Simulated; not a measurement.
# Pt(PH3)2 (P₂PtH₆): one molecule under many settings

Aim: run Pt(PH3)2 (P₂PtH₆) under a spread of inputs, and see what each costs and gives.

Method: the settings change from run to run; program: unnamed code, Gaussian basis.

## 1. The relaxed structure

An earlier PBE0-D4/def2-SVP relaxation fixed the geometry. Pt takes a core potential in def2 sets; no spin-orbit term is included.

9 atoms, charge 0, spin multiplicity 1.

Atoms are counted from 1 here; the program's logs count them from 0.

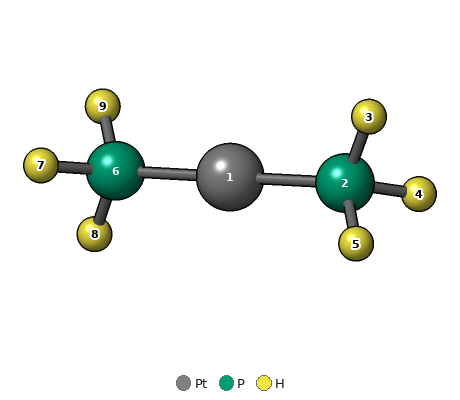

The geometry (platinum grey, phosphorus teal, hydrogen yellow); atoms are numbered from 1 in the order of the file.

## 2. r2SCANh/def2-SVP

Input file in.yaml:

```yaml
crystal:
  periodic: [false, false, false]
  atoms:
    - {symbol: Pt, position_ang: [0.002402, 0.006171, 0.000039]}
    - {symbol: P, position_ang: [-0.000417, -0.013644, 2.240514]}
    - {symbol: H, position_ang: [0.805739, -0.952681, 2.940673]}
    - {symbol: H, position_ang: [-1.212362, -0.254519, 2.944119]}
    - {symbol: H, position_ang: [0.401286, 1.143937, 2.962103]}
    - {symbol: P, position_ang: [0.001421, 0.016193, -2.240496]}
    - {symbol: H, position_ang: [1.187835, 0.350611, -2.949440]}
    - {symbol: H, position_ang: [-0.880809, 0.880154, -2.945641]}
    - {symbol: H, position_ang: [-0.305105, -1.176212, -2.951873]}
basis:
  gaussian: {orbitals: def2-SVP}
hamiltonian: {xc: {name: r2SCANh}}
output: {forces: true}
```

On the command line:

```sh
dft run in.yaml --threads 4 --pin off --events-out ev --progress --plain --max-ram 3916MiB
```

The program printed, shortened:

```text
Functional definition: r2SCANh
  name "r2SCANh"
  cite "Bursch, Neugebauer, Ehlert & Grimme, J. Chem. Phys. 156, 134105 (2022) doi:10.1063/5.0086040"
  cite "Furness, Kaplan, Ning, Perdew & Sun, J. Phys. Chem. Lett. 11, 8208 (2020) doi:10.1021/acs.jpclett.0c02405"
  cite "Furness, Kaplan, Ning, Perdew & Sun, J. Phys. Chem. Lett. 11, 9248 (2020) doi:10.1021/acs.jpclett.0c03077"
  parent r2scan
[...]
960 factors; integrals over basis functions are off by at most 7.4e-4 eV
[...]
mean field -21917.50293429 eV, -805.4533766182 hartree, gradient 3.7e-5 eV, S^2 0.000000; 0 other end points of the search recorded, 0 dependent functions left out
[...]
reference -21917.50294634 eV, -805.4533770609 hartree; 27, 27 occupied and 71, 71 virtual orbitals, 960 factors
Total energy: -21917.50294634 eV, -805.4533770609 hartree
Atom 0 at     0.002402     0.006171     0.000039 Å, force    -0.000521    -0.001479     0.000029 eV/Å
Atom 1 at    -0.000417    -0.013644     2.240514 Å, force    -0.000072     0.000218    -0.075582 eV/Å
Atom 2 at     0.805739    -0.952681     2.940673 Å, force    -0.021548     0.024307    -0.010131 eV/Å
Atom 3 at    -1.212362    -0.254519     2.944119 Å, force     0.031692     0.007300    -0.010105 eV/Å
Atom 4 at     0.401286     1.143937     2.962103 Å, force    -0.009776    -0.030382    -0.011634 eV/Å
Atom 5 at     0.001421     0.016193    -2.240496 Å, force    -0.000073    -0.000631     0.075506 eV/Å
Atom 6 at     1.187835     0.350611    -2.949440 Å, force    -0.031212    -0.007756     0.011093 eV/Å
Atom 7 at    -0.880809     0.880154    -2.945641 Å, force     0.022702    -0.022926     0.010787 eV/Å
Atom 8 at    -0.305105    -1.176212    -2.951873 Å, force     0.008808     0.031350     0.010038 eV/Å
Dipole moment:    -0.001048    -0.002689    -0.000010 e Å
```

Run time: 1.9 s. Hardware: 4 threads of AMD EPYC 7B13, shared host.

Largest force 0.076 eV/Å, dipole 0.01 D.

## 3. revPBE/def2-mTZVP

in.yaml, as its differences from that of step 2:

```diff
@@ -13,4 +13,4 @@
 basis:
-  gaussian: {orbitals: def2-SVP}
-hamiltonian: {xc: {name: r2SCANh}}
-output: {forces: true}
+  gaussian: {orbitals: def2-mTZVP}
+hamiltonian: {xc: {name: revPBE}}
+scf: {omitted_lower_state_checks: [starts]}
```

Same command.

The program printed:

```text
Functional definition: revPBE
  name "revPBE"
  cite "Zhang & Yang, Phys. Rev. Lett. 80, 890 (1998) doi:10.1103/PhysRevLett.80.890"
  cite "Perdew, Burke & Ernzerhof, Phys. Rev. Lett. 77, 3865 (1996) doi:10.1103/PhysRevLett.77.3865"
  parameter kappa = 1.245
  parameter beta = 0.06672455060314922
  exchange = pbe_x(kappa = kappa, mu = beta*pi^2/3)
  correlation = pbe_c(beta = beta)
these checks for a lower state are left out or cut short: starts
1055 factors; their error is unknown
mean field evaluation 1: about -21919.0724 eV, gradient 4.1e1 eV
mean field evaluation 2: about -21716.0835 eV, gradient 2.6e2 eV
mean field evaluation 4: about -21922.8623 eV, gradient 6.9e0 eV
mean field evaluation 8: about -21922.9799 eV, gradient 1.3e-1 eV
mean field evaluation 16: about -21922.9627 eV, gradient 5.6e-5 eV
mean field -21922.96269489 eV, -805.6540191192 hartree, gradient 5.6e-5 eV, S^2 0.000000; 0 other end points of the search recorded, 0 dependent functions left out
reference -21922.96275768 eV, -805.6540214267 hartree; 27, 27 occupied and 71, 71 virtual orbitals, 1055 factors
Total energy: -21922.96275768 eV, -805.6540214267 hartree
Checks for a lower state left out: starts
```

Run time: 0.65 s. Hardware: 4 threads of AMD EPYC 7B13, shared host.

## 4. revPBE0/def2-mTZVPP

Options: unrestricted orbitals.

in.yaml, as its differences from that of step 3:

```diff
@@ -13,4 +13,6 @@
 basis:
-  gaussian: {orbitals: def2-mTZVP}
-hamiltonian: {xc: {name: revPBE}}
+  gaussian: {orbitals: def2-mTZVPP}
+magnetization: {spin_polarized: true, initial_magnetization: 0}
+hamiltonian: {xc: {name: revPBE0}}
 scf: {omitted_lower_state_checks: [starts]}
+output: {forces: true}
```

Launched as before.

The program printed, shortened:

```text
Functional definition: revPBE0
  name "revPBE0"
  cite "Zhang & Yang, Phys. Rev. Lett. 80, 890 (1998) doi:10.1103/PhysRevLett.80.890"
  cite "Adamo & Barone, J. Chem. Phys. 110, 6158 (1999) doi:10.1063/1.478522"
  cite "Perdew, Burke & Ernzerhof, Phys. Rev. Lett. 77, 3865 (1996) doi:10.1103/PhysRevLett.77.3865"
[...]
1224 factors; integrals over basis functions are off by at most 9.0e-4 eV
[...]
mean field -21921.97367058 eV, -805.6176731465 hartree, gradient 5.9e-5 eV, S^2 0.000000; 0 other end points of the search recorded, 0 dependent functions left out
[...]
reference -21921.97371077 eV, -805.6176746233 hartree; 27, 27 occupied and 93, 93 virtual orbitals, 1224 factors
Total energy: -21921.97371077 eV, -805.6176746233 hartree
Atom 0 at     0.002402     0.006171     0.000039 Å, force     0.000079    -0.000053     0.000062 eV/Å
Atom 1 at    -0.000417    -0.013644     2.240514 Å, force    -0.000856    -0.003744     0.301760 eV/Å
Atom 2 at     0.805739    -0.952681     2.940673 Å, force    -0.076011     0.088197    -0.073600 eV/Å
Atom 3 at    -1.212362    -0.254519     2.944119 Å, force     0.113839     0.023538    -0.073805 eV/Å
Atom 4 at     0.401286     1.143937     2.962103 Å, force    -0.037041    -0.108468    -0.076783 eV/Å
Atom 5 at     0.001421     0.016193    -2.240496 Å, force    -0.000587     0.000283    -0.301856 eV/Å
Atom 6 at     1.187835     0.350611    -2.949440 Å, force    -0.111427    -0.030624     0.075339 eV/Å
Atom 7 at    -0.880809     0.880154    -2.945641 Å, force     0.082540    -0.081269     0.074731 eV/Å
Atom 8 at    -0.305105    -1.176212    -2.951873 Å, force     0.029464     0.112139     0.074151 eV/Å
Dipole moment:    -0.000901    -0.002314    -0.000009 e Å
Checks for a lower state left out: starts
```

Wall time 2.7 s (4 threads of AMD EPYC 7B13, shared host).

Largest force 0.302 eV/Å, dipole 0.01 D, ⟨S²⟩ 0.000.

## 5. CCSD(T)/def2-mTZVP

Set apart from the defaults: a grid of angular degree 23.

in.yaml, as its differences from that of step 4:

```diff
@@ -13,6 +13,5 @@
 basis:
-  gaussian: {orbitals: def2-mTZVPP}
-magnetization: {spin_polarized: true, initial_magnetization: 0}
-hamiltonian: {xc: {name: revPBE0}}
+  gaussian: {orbitals: def2-mTZVP, final_grid: {core_spheres: 8, valence_spheres: 7, degree: 23}}
+hamiltonian: {xc: {name: HF}}
+correlation: {method: ccsd_t}
 scf: {omitted_lower_state_checks: [starts]}
-output: {forces: true}
```

Launched as before.

The program printed, shortened:

```text
Functional definition: HF
  name "HF"
  cite "Fock, Z. Phys. 61, 126 (1930) doi:10.1007/BF01340294"
  parent pbe
[...]
992 factors; integrals over basis functions are off by at most 7.1e-4 eV
[...]
mean field -21861.57472209 eV, -803.3980527292 hartree, gradient 1.7e-6 eV, S^2 0.000000; 0 other end points of the search recorded, 0 dependent functions left out
10 core orbitals not correlated: weight in the atoms' cores, before any rotation towards them, 1.000 or more for the frozen orbitals, at most 0.000 for the correlated occupied ones
reference -21861.57472209 eV, -803.3980527292 hartree; 17, 17 occupied and 71, 71 virtual orbitals, 992 factors
second order -12.85922258 eV of doubles, -0.00000000 eV of singles
cycle   1  -12.79100501 eV  change    6.8e-2 eV  update   1.8e-1
[...]
cycle  10  -13.67326117 eV  change    9.8e-6 eV  update   3.6e-5
perturbative correction -0.52788826 eV, -0.0193995358 hartree
Total energy: -21875.77587152 eV, -803.9199353449 hartree
Checks for a lower state left out: starts
```

Wall time 4 s (4 threads of AMD EPYC 7B13, shared host).

T1 0.020.

## 6. The runs in one table

| level | charge | multiplicity | geometry | functions | energy (eV) | time |
| --- | --- | --- | --- | --- | --- | --- |
| r2SCANh/def2-SVP | 0 | 1 | relaxed | 98 | -21917.503 | 1.9 s |
| revPBE/def2-mTZVP | 0 | 1 | relaxed | 98 | -21922.963 | 0.65 s |
| revPBE0/def2-mTZVPP | 0 | 1 | relaxed | 120 | -21921.974 | 2.7 s |
| CCSD(T)/def2-mTZVP | 0 | 1 | relaxed | 98 | -21875.776 | 4 s |

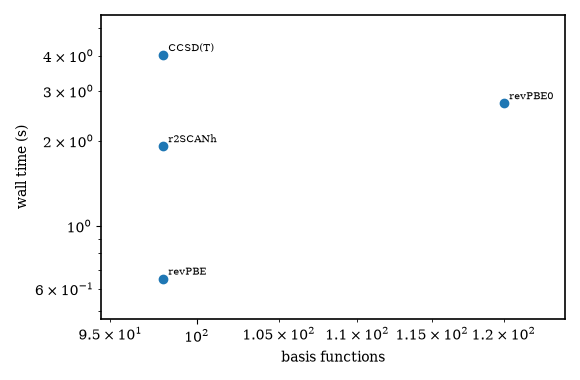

Wall time against the number of basis functions (shared host).

## 7. Outcome

| quantity | value |
| --- | --- |
| runs | 4 |
| quickest | revPBE/def2-mTZVP, 0.65 s |
| slowest | CCSD(T)/def2-mTZVP, 4 s |
| spread of total energies, same state and geometry | 47.2 eV |
| dipole, same state and geometry | 0.01 to 0.01 D |

In words: Run time spans a factor of 6, from revPBE/def2-mTZVP to CCSD(T)/def2-mTZVP. The jobs differ in tasks and options as well as level. Total energies at one charge and spin differ by 47 eV between levels, so only differences within one level mean anything. At the PBE0-D4/def2-SVP geometry and in the same state, the sound runs without point charges leave forces up to 0.30 eV/Å (revPBE0/def2-mTZVPP).
